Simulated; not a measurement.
## Hf$_{15}$FeO$_{32}$ (charge +1): geometry relaxation (part 1 of 4)

The run: geometry relaxation of Hf$_{15}$FeO$_{32}$ (defect cell, 48 atoms in the cell, total charge +1). Method and program: DFT PBEsol, scalar-relativistic, plane waves, PAW, spin-polarised.

The structure derives from a Materials Project entry. It belongs to a series of runs on one base structure; here: Fe on a Hf site (a), charge +1, atoms relaxed at the host's cell, started again with a moment of 1 μB.

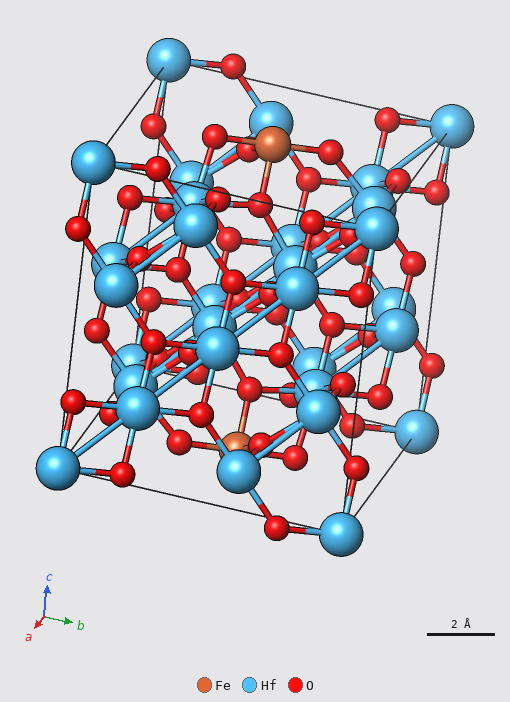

Figure 1. The structure as given in the input (ball-and-stick view of the cell of the calculation, seen slightly off an axis). An atom can appear more than once, as a periodic image.

## The input
```yaml
crystal:
  lattice:
    - [4.8301248088, 4.8301248088, -6.4194329124]
    - [-4.8301248088, 4.8301248088, 6.4194329124]
    - [4.8301248088, -4.8301248088, 6.4194329124]
  atoms:
    - { symbol: Fe, position: [0.5, 0.5, 0.0], spin: 1.0 }
    - { symbol: Hf, position: [0.5, 0.7462666009, 0.2462666009] }
    - { symbol: Hf, position: [0.5, 0.0, 0.5] }
    - { symbol: Hf, position: [0.5, 0.2537333991, 0.7537333991] }
    - { symbol: Hf, position: [0.0, 0.0, 0.0] }
    - { symbol: Hf, position: [0.0, 0.25, 0.25] }
    - { symbol: Hf, position: [0.0, 0.5, 0.5] }
    - { symbol: Hf, position: [0.0, 0.75, 0.75] }
    - { symbol: Hf, position: [0.5, 0.3729033664, 0.3746850345] }
    - { symbol: Hf, position: [0.5, 0.6270966336, 0.6253149655] }
    - { symbol: Hf, position: [0.5, 0.8746850345, 0.8729033664] }
    - { symbol: Hf, position: [0.5, 0.1253149655, 0.1270966336] }
    - { symbol: Hf, position: [-0.0065608561, 0.8716219201, 0.3716219201] }
    - { symbol: Hf, position: [0.0065608561, 0.1283780799, 0.6283780799] }
    - { symbol: Hf, position: [0.0065608561, 0.3781827762, 0.8781827762] }
    - { symbol: Hf, position: [-0.0065608561, 0.6218172238, 0.1218172238] }
    - { symbol: O, position: [0.5, 0.518411064, 0.2021440188] }
    - { symbol: O, position: [0.5, 0.7758483533, 0.4695325357] }
    - { symbol: O, position: [0.5, 0.0304674643, 0.7241516467] }
    - { symbol: O, position: [0.5, 0.2978559812, 0.981588936] }
    - { symbol: O, position: [0.9955036763, 0.0251983245, 0.2205200098] }
    - { symbol: O, position: [1.0044963237, 0.2794799902, 0.4748016755] }
    - { symbol: O, position: [1.0044963237, 0.5296946481, 0.7250163335] }
    - { symbol: O, position: [0.9955036763, 0.7749836665, 0.9703053519] }
    - { symbol: O, position: [0.3053328449, 0.1492257141, 0.1561071308] }
    - { symbol: O, position: [0.3070511914, 0.4035255957, 0.4035255957] }
    - { symbol: O, position: [0.3053328449, 0.6561071308, 0.6492257141] }
    - { symbol: O, position: [0.3070511914, 0.9035255957, 0.9035255957] }
    - { symbol: O, position: [0.78354893, 0.641774465, 0.141774465] }
    - { symbol: O, position: [0.804118697, 0.903586087, 0.403586087] }
    - { symbol: O, position: [0.8108255867, 0.1554127933, 0.6554127933] }
    - { symbol: O, position: [0.804118697, 0.40053261, 0.90053261] }
    - { symbol: O, position: [0.6946671551, 0.3438928692, 0.3507742859] }
    - { symbol: O, position: [0.6929488086, 0.5964744043, 0.5964744043] }
    - { symbol: O, position: [0.6946671551, 0.8507742859, 0.8438928692] }
    - { symbol: O, position: [0.6929488086, 0.0964744043, 0.0964744043] }
    - { symbol: O, position: [0.1891744133, 0.8445872067, 0.3445872067] }
    - { symbol: O, position: [0.195881303, 0.096413913, 0.596413913] }
    - { symbol: O, position: [0.21645107, 0.358225535, 0.858225535] }
    - { symbol: O, position: [0.195881303, 0.59946739, 0.09946739] }
    - { symbol: O, position: [0.5, 0.2241516467, 0.5304674643] }
    - { symbol: O, position: [0.5, 0.481588936, 0.7978559812] }
    - { symbol: O, position: [0.5, 0.7021440188, 0.018411064] }
    - { symbol: O, position: [0.5, 0.9695325357, 0.2758483533] }
    - { symbol: O, position: [0.9955036763, 0.7205200098, 0.5251983245] }
    - { symbol: O, position: [1.0044963237, 0.9748016755, 0.7794799902] }
    - { symbol: O, position: [1.0044963237, 0.2250163335, 0.0296946481] }
    - { symbol: O, position: [0.9955036763, 0.4703053519, 0.2749836665] }
  host:
    lattice:
      - [4.8301248088, 0.0, 0.0]
      - [0.0, 4.8301248088, 0.0]
      - [0.0, 0.0, 3.2097164562]
    atoms:
      - { symbol: Hf, position: [0.0, 0.0, 0.0] }
      - { symbol: Hf, position: [0.5, 0.5, 0.5] }
      - { symbol: O, position: [0.1949699035, 0.8050300965, 0.5] }
      - { symbol: O, position: [0.3050300965, 0.3050300965, 0.0] }
      - { symbol: O, position: [0.6949699035, 0.6949699035, 0.0] }
      - { symbol: O, position: [0.8050300965, 0.1949699035, 0.5] }
total_charge: 1
basis:
  ecutwfc: 420
  xc_grid: 2
kpoints:
  mp_grid: { grid: [2, 2, 2], shift: [0.5, 0.5, 0.5] }
hamiltonian:
  xc: pbesol
scf:
  occupations: { method: gaussian, width: 0.01 }
output:
  forces: true
  stress: false
  eigenvalues: true
  populations: true
  charged_corrections:
    defect_position: [0.5, 0.5, 0.0]
    epsilon: [[27.3137, 0.0, 0.0], [0.0, 27.3137, 0.0], [0.0, 0.0, 31.239]]
  write_density: true
  write_potential: true
  elf: true
  volumetric_format: npy
magnetization:
  spin_polarized: true
relax:
  adjacent_minimum: "off"
  f_tol: 0.025
  max_steps: 45
```

Hardware: 4 threads of AMD EPYC (Zen 3), 189 GiB of memory available, shared host.

Launched with:
```bash
dft run input.yaml --threads 4 --pin off --max-ram 10240MiB --backend cpu --events-out ev --progress --plain --runs-dir out
```

## What the program printed
```
Engine: dft, x86_64-unknown-linux-gnu
Pseudopotentials: kind: paw
Pseudopotential: Fe, paw, valence charge 16, recommended cutoff 420 eV (normal), Fe.paw
Pseudopotential: Hf, paw, valence charge 26, recommended cutoff 420 eV (normal), Hf.paw
Pseudopotential: O, paw, valence charge 6, recommended cutoff 420 eV (normal), O.paw
Functional definition: PBEsol
  exchange = pbesol_x
  correlation = pbesol_c
Crystal: 48 atoms, lattice volume = 599.064 Å³
Basis set: ecut = 420 eV, 11689 PW (Γ), exchange–correlation on 128×128×128 points (8 copies of the dense FFT grid, shifted against one another)
Bands: 359, of which v1, the nominal top of the filled ones, is band 299 counted from 1 (298 counted from 0)
Symmetry: 8 space group operations
Space group: Fmmm (ITA 69), of the structure as read, at distance tolerance 8.4e-5 Å
Magnetic group: BNS 69.521 (UNI 619), of the structure as read, at distance tolerance 8.4e-5 Å
k-points: 3 of 8
Non-local potential: Fe, projectors of the file, l = 0: 3, l = 1: 2, l = 2: 3, l = 3: 1
Non-local potential: Hf, projectors of the file, l = 0: 3, l = 1: 2, l = 2: 2, l = 3: 3
Non-local potential: O, projectors of the file, l = 0: 2, l = 1: 2, l = 2: 1
PAW form: soft (Blöchl's): semilocal exchange-correlation on the pseudo side does not see the compensation charge
PAW frozen core: Fe, regenerated for the run's functional, and the local potential with it (the file was generated under x = pbe(κ = 0.804, μ = 0.2195149727645171), c = pbe(β = 0.06672455060314922))
PAW frozen core: Hf, regenerated for the run's functional, and the local potential with it (the file was generated under x = pbe(κ = 0.804, μ = 0.2195149727645171), c = pbe(β = 0.06672455060314922))
PAW frozen core: O, regenerated for the run's functional, and the local potential with it (the file was generated under x = pbe(κ = 0.804, μ = 0.2195149727645171), c = pbe(β = 0.06672455060314922))
PAW one-centre angular grid: Fe, 590 points (default); XC on 64 Gauss nodes
PAW one-centre angular grid: Hf, 590 points (default); XC on 64 Gauss nodes
PAW one-centre angular grid: O, 110 points (default); XC on 64 Gauss nodes
Initial density: superposition of atomic densities (chi_scale 0.1, normalization cell, long waves kept (reshape's long-wave potential 0.33 eV rms))
Starting moments: Σ|m| = 1 μB on 1 of 48 sites
Initial wavefunctions: pseudopotential atomic-orbital guess
Functional: x = pbesol(κ = 0.804, μ = 0.12345679012345678), c = pbesol(β = 0.046)
SCF iter   1: F=—  HF=-256479.876866 eV  |F-HF|=—  |Δ(HF+E_count)|=         —  Δρ=6.52e-2 (↑5.21e-2 ↓6.52e-2)  dr2=1.04e2  dr2_m=1.86e0  M=2.973 μB ∫|m|=2.977 μB  β_m=0.30  ethr=3.10e-3  ⟨swp⟩=5.0  Hψ=6481  notcnv=0  defer=74
Mixer restart at iter 1: flushing history
preconditioner: auto → Resta (q_TF=auto, 2.727 Å⁻¹)  ε∞=4.9  [insulator: Δε(μ)=0.025 eV  Ē_g=18.267 eV  σ=0.010 eV  W_gap=0.92  n_scr=196 (ndim 8)  ℏωp=35.9 eV  f_vac=0.007  D(μ)=8.53/eV (n_scr^D=42)  ε∞_Penn≈4.9]
spin=Collinear: Resta preconditioning applied to the charge; magnetization (m = ρ↑ − ρ↓) channel mixes plain (no charge-response kernel on spin).
SCF iter   2: F=—  HF=-256463.577273 eV  |F-HF|=—  |Δ(HF+E_count)|=    1.63e1  Δρ=3.42e-2 (↑3.22e-2 ↓3.42e-2)  dr2=2.20e1  dr2_m=1.76e0  M=3.000 μB ∫|m|=3.007 μB  β_m=0.40  ethr=3.10e-3  ⟨swp⟩=3.0  Hψ=4346  notcnv=0  defer=321
SCF iter   3: F=—  HF=-256458.439088 eV  |F-HF|=—  |Δ(HF+E_count)|=    5.14e0  Δρ=1.78e-2 (↑1.78e-2 ↓1.78e-2)  dr2=6.50e0  dr2_m=5.50e-1  M=3.000 μB ∫|m|=3.066 μB  β_m=0.55  ethr=3.10e-3  ⟨swp⟩=2.7  Hψ=2515  notcnv=0  defer=330
SCF iter   4: F=—  HF=-256457.064320 eV  |F-HF|=—  |Δ(HF+E_count)|=    1.37e0  Δρ=5.56e-3 (↑5.56e-3 ↓4.91e-3)  dr2=5.07e-1  dr2_m=1.72e-2  M=3.000 μB ∫|m|=3.230 μB  β_m=0.68  ethr=1.09e-3  ⟨swp⟩=3.2  Hψ=4585  notcnv=0  defer=330
SCF iter   5: F=—  HF=-256457.185067 eV  |F-HF|=—  |Δ(HF+E_count)|=   1.21e-1  Δρ=3.99e-3 (↑3.25e-3 ↓3.99e-3)  dr2=2.73e-1  dr2_m=9.18e-3  M=3.000 μB ∫|m|=3.251 μB  β_m=0.74  ethr=8.49e-5  ⟨swp⟩=3.2  Hψ=4118  notcnv=0  defer=332
SCF iter   6: F=—  HF=-256457.172650 eV  |F-HF|=—  |Δ(HF+E_count)|=         —  Δρ=1.72e-3 (↑1.36e-3 ↓1.72e-3)  dr2=3.52e-2  dr2_m=4.42e-3  M=3.000 μB ∫|m|=3.295 μB  β_m=0.74  ethr=4.57e-5  ⟨swp⟩=3.3  Hψ=3925  notcnv=0  defer=331
Mixer restart at iter 6: flushing history
SCF iter   7: F=—  HF=-256457.176495 eV  |F-HF|=—  |Δ(HF+E_count)|=   3.85e-3  Δρ=1.30e-3 (↑9.20e-4 ↓1.30e-3)  dr2=2.14e-2  dr2_m=1.36e-3  M=3.000 μB ∫|m|=3.298 μB  β_m=0.68  ethr=5.89e-6  ⟨swp⟩=3.0  Hψ=3804  notcnv=0  defer=331
SCF iter   8: F=—  HF=-256457.175622 eV  |F-HF|=—  |Δ(HF+E_count)|=   8.73e-4  Δρ=4.29e-4 (↑3.76e-4 ↓4.29e-4)  dr2=2.36e-3  dr2_m=4.12e-4  M=3.000 μB ∫|m|=3.300 μB  β_m=0.79  ethr=3.59e-6  ⟨swp⟩=3.0  Hψ=4010  notcnv=0  defer=331
SCF iter   9: F=—  HF=-256457.176179 eV  |F-HF|=—  |Δ(HF+E_count)|=   5.57e-4  Δρ=2.01e-4 (↑1.99e-4 ↓2.01e-4)  dr2=8.93e-4  dr2_m=7.60e-6  M=3.000 μB ∫|m|=3.301 μB  β_m=0.66  ethr=3.95e-7  ⟨swp⟩=2.0  Hψ=3872  notcnv=0  defer=331
SCF iter  10: F=—  HF=-256457.176021 eV  |F-HF|=—  |Δ(HF+E_count)|=   1.58e-4  Δρ=8.96e-5 (↑4.49e-5 ↓8.96e-5)  dr2=1.25e-4  dr2_m=7.26e-6  M=3.000 μB ∫|m|=3.301 μB  β_m=0.83  ethr=1.50e-7  ⟨swp⟩=2.0  Hψ=3564  notcnv=0  defer=331
SCF iter  11: F=—  HF=-256457.176075 eV  |F-HF|=—  |Δ(HF+E_count)|=   5.43e-5  Δρ=7.70e-5 (↑4.81e-5 ↓7.70e-5)  dr2=8.63e-5  dr2_m=1.77e-6  M=3.000 μB ∫|m|=3.301 μB  β_m=0.76  ethr=2.09e-8  ⟨swp⟩=2.0  Hψ=3966  notcnv=0  defer=331
SCF iter  12: F=—  HF=-256457.176087 eV  |F-HF|=—  |Δ(HF+E_count)|=   1.20e-5  Δρ=3.35e-5 (↑3.35e-5 ↓2.44e-5)  dr2=1.86e-5  dr2_m=2.34e-7  M=3.000 μB ∫|m|=3.301 μB  β_m=0.65  ethr=1.45e-8  ⟨swp⟩=2.0  Hψ=3966  notcnv=0  defer=331
SCF iter  13: F=—  HF=-256457.176088 eV  |F-HF|=—  |Δ(HF+E_count)|=   7.89e-7  Δρ=4.13e-5 (↑1.50e-5 ↓4.13e-5)  dr2=2.16e-5  dr2_m=1.17e-6  M=3.000 μB ∫|m|=3.301 μB  β_m=0.63  ethr=3.11e-9  ⟨swp⟩=2.0  Hψ=3943  notcnv=0  defer=331
SCF iter  14: F=-256457.176083 eV  HF=-256457.176087 eV  |F-HF|=4.20e-6  |Δ(HF+E_count)|=   7.89e-7  Δρ=1.86e-5 (↑7.45e-6 ↓1.86e-5)  dr2=4.70e-6  dr2_m=2.05e-7  M=3.000 μB ∫|m|=3.301 μB  ethr=2.62e-9  ⟨swp⟩=16.0  Hψ=19006  notcnv=0
SCF 1 converged in 14 iterations: F = -256457.176083 eV  dr2 = 4.70e-6
  greatest PAW one-centre occupation: 1.001 electrons in one spin orbital (limit 2), on the Fe atom at site 0 (counted from 0), in its partial waves of l = 0
relax step   1: F+E_penalty+E_count = -256457.17608319 eV  Δ(F+E_penalty+E_count) = +0.000e0 eV  max|allowed force component| = 1.947e-2 eV/Å  Δτ_max = 0.0000 Å  (14 SCF iters, dr2 threshold 1.56e-5 eV, accepted)
Initial density: handed on by an earlier stage of this run
Starting moments: Σ|m| = 1 μB on 1 of 48 sites; this step starts from the density that it was given
Initial wavefunctions: those handed on with the density
iter 1 solved again at ethr=5.09e-11 eV; its pass at ethr=3.10e-3 eV (dr2=3.04e-7 eV) is discarded
SCF iter   1: F=—  HF=-256457.176087 eV  |F-HF|=—  |Δ(HF+E_count)|=         —  Δρ=3.91e-6 (↑2.94e-6 ↓3.91e-6)  dr2=3.04e-7  dr2_m=4.15e-9  M=3.000 μB ∫|m|=3.301 μB  β_m=0.65  ethr=5.09e-11  ⟨swp⟩=1.0  Hψ=5004  notcnv=0
preconditioner: auto → Resta (q_TF=auto, 2.727 Å⁻¹)  ε∞=5.3  [insulator: Δε(μ)=0.625 eV  Ē_g=17.210 eV  σ=0.010 eV  W_gap=1.00  n_scr=196 (ndim 8)  ℏωp=35.9 eV  f_vac=0.089  D(μ)=0.00/eV (n_scr^D=0)  ε∞_Penn≈5.3]
spin=Collinear: Resta preconditioning applied to the charge; magnetization (m = ρ↑ − ρ↓) channel mixes plain (no charge-response kernel on spin).
SCF iter   2: F=—  HF=-256457.176087 eV  |F-HF|=—  |Δ(HF+E_count)|=   7.94e-8  Δρ=2.24e-6 (↑1.80e-6 ↓2.24e-6)  dr2=9.80e-8  dr2_m=5.24e-9  M=3.000 μB ∫|m|=3.301 μB  β_m=0.54  ethr=5.09e-11  ⟨swp⟩=2.0  Hψ=3945  notcnv=0
SCF iter   3: F=—  HF=-256457.176087 eV  |F-HF|=—  |Δ(HF+E_count)|=   2.05e-8  Δρ=1.66e-6 (↑1.01e-6 ↓1.66e-6)  dr2=5.22e-8  dr2_m=3.63e-9  M=3.000 μB ∫|m|=3.301 μB  β_m=0.71  ethr=1.64e-11  ⟨swp⟩=2.0  Hψ=3897  notcnv=0
SCF iter   4: F=-256457.176087 eV  HF=-256457.176087 eV  |F-HF|=6.40e-9  |Δ(HF+E_count)|=   2.83e-8  Δρ=7.77e-7 (↑6.24e-7 ↓7.77e-7)  dr2=8.85e-9  dr2_m=1.06e-10  M=3.000 μB ∫|m|=3.301 μB  ethr=8.75e-12  ⟨swp⟩=6.0  Hψ=14033  notcnv=0
SCF 2 converged in 4 iterations: F = -256457.176087 eV  dr2 = 8.85e-9
relax step   2: F+E_penalty+E_count = -256457.17608714 eV  Δ(F+E_penalty+E_count) = -3.948e-6 eV  max|allowed force component| = 1.933e-2 eV/Å  Δτ_max = 0.0000 Å  (4 SCF iters, accepted)
```

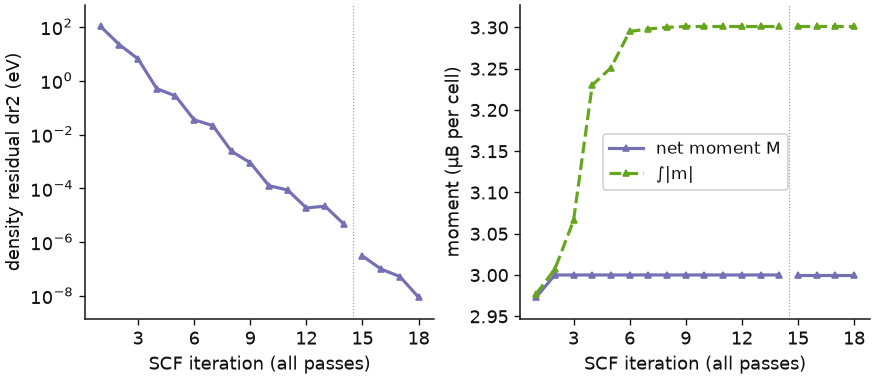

Figure 2. Convergence of the self-consistent field: density residual dr2 and magnetic moment against the SCF iteration. The dotted lines part the SCF passes of the relaxation: geometry steps, rejected trials and re-solves on a re-selected basis. The passes take 14 and 4 iterations. The net moment stays at 3.0 μB per cell.

```
SCF converged after 4 iterations
Magnetization: 3.0000 μB (300.0000 up, 297.0000 down)
Absolute magnetization: 3.3216 μB (∫|ρ↑−ρ↓|, with the PAW one-centre terms)
Spin contamination: 0.0571 ħ² per cell (⟨S²⟩ above its minimum at these occupations)
Per-site moments (μB) at R_I (Å): [(2.2114050737520845, 0.7804588126284737), (0.0028682123143012155, 0.8573729870897455), (-3.230459326643596e-5, 0.8674292105761966), (0.002868212314301296, 0.8573729870897451), (0.00016877794171964638, 0.8605598831986454), (0.000405131275250808, 0.8605550296612596), (0.00016877794171948622, 0.8605598831986457), (0.00040513127525085204, 0.8605550296612596), (0.0004161018146409678, 0.8549340834231743), (0.00041610181464097864, 0.8549340834231745), (0.0004161018146410556, 0.8549340834231743), (0.00041610181464115715, 0.8549340834231741), (0.0005413315830432795, 0.8569036632787496), (0.0005413315830431783, 0.8569036632787497), (0.0005413315830428898, 0.8569036632787508), (0.0005413315830431834, 0.8569036632787497), (0.07853750008643591, 0.7804588126284744), (0.0036861324167894306, 0.8582928559963876), (0.00368613241678935, 0.8582928559963884), (0.07853750008643587, 0.7804588126284744), (0.003941626757710831, 0.8585175265303732), (0.003941626757710919, 0.8585175265303743), (0.0039416267577110295, 0.8585175265303732), (0.003941626757711071, 0.8585175265303743), (0.006967529003712809, 0.8549340834231741), (0.0004738467721938521, 0.8615990484532798), (0.0069675290037127845, 0.8549340834231743), (0.0004738467721937776, 0.8615990484532804), (0.0245215158392642, 0.7989605142648253), (0.006354249610915659, 0.8569036632787496), (-0.002635811542498084, 0.8612469710810787), (0.00635424961091562, 0.8569036632787497), (0.006967529003712764, 0.8549340834231743), (0.00047384677219367314, 0.8615990484532795), (0.006967529003712725, 0.8549340834231745), (0.0004738467721936463, 0.8615990484532801), (-0.002635811542498077, 0.8612469710810791), (0.0063542496109153905, 0.8569036632787497), (0.02452151583926393, 0.798960514264825), (0.006354249610915586, 0.8569036632787508), (0.00368613241678937, 0.8582928559963884), (0.07853750008643577, 0.7804588126284737), (0.07853750008643587, 0.7804588126284743), (0.0036861324167893157, 0.8582928559963882), (0.003941626757710873, 0.8585175265303739), (0.003941626757710906, 0.8585175265303737), (0.003941626757711239, 0.8585175265303743), (0.003941626757711008, 0.8585175265303735)]
Free energy (F): -256457.176087 eV
Harris-Foulkes:  -256457.176087 eV  (|F-HF|=6.40e-9)
Internal energy: -256457.176087 eV  (E = F + TS)
E sigma→0 (E₀):  -256457.176087 eV
Fermi energy:    12.263401 eV
--- Per-component energies (eV) ---
  E_band       = -1489.020244
  E_kinetic    = 12199.723585
  E_local      = -101440.748385  (includes V_loc(G=0)·N_el)
  E_nonlocal   = -16802.040829
  E_hartree    = 45873.421718
  E_xc         = -6884.530989
  E_vxc        = -7094.241622  (∫ρ·V_xc dr)
  E_paw        = -108302.108831  (= ΣΔE_a)
  E_vpaw       = 19901.375571  (= ΣTr[D̂ρ^β])
  E_aug_tail   = 0.080186  (compensation charges beyond the density's cutoff)
  E_ewald      = -81121.047331
  E_core_change = 20.074788  (= ΣΔE_core)
  E_smearing   = -0.000000  (= −TS)
  E_closure    = 0.000000  (closes the sum)
  E_deformation_potential = 21.099228  (in the stress; not in F)
  Σ components = -256457.176087   (vs F -256457.176087, Δ=0.00e0)
```

Time and hardware: the PBEsol relaxation behind this (48 atoms in its input) took 5.9 min of wall time on 4 threads of AMD EPYC (Zen 3). The machine was shared, so the time is rough. The program was a development build.
